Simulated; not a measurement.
# LuTe seen along its three axes

LuTe (space group P4/nmm, No. 129); a = 4.082 Å and c = 6.247 Å. Cell and atoms were relaxed with PBEsol.

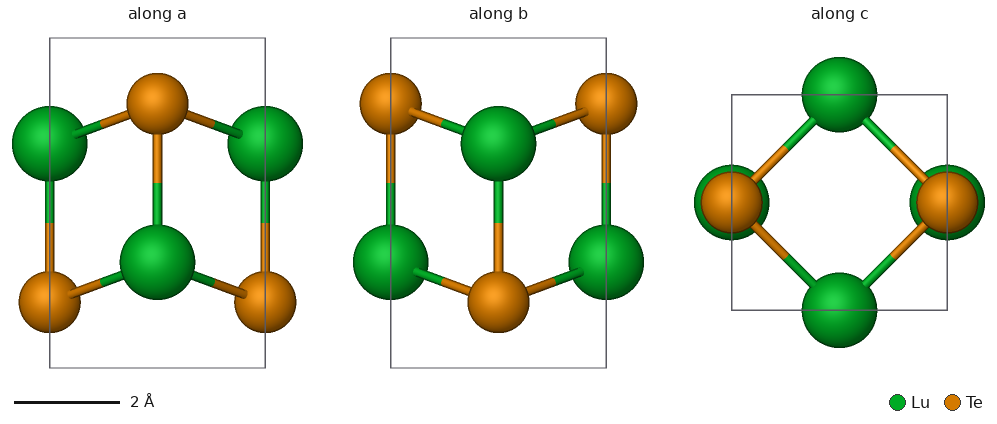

Down c the outline of the cell is a square, 4.08 Å on a side. The other two views show the cell's height c = 6.25 Å.

Atoms that lie behind one another merge in such a view: the 8 balls drawn show at 6 places down a, 6 places down b and 4 places down c.

Run time: 57 s on 4 threads of Arm Neoverse V2, shared host (cell relaxation, PBEsol, LuTe, 4 atoms, k-mesh 10×10×8, cutoff 420 eV).
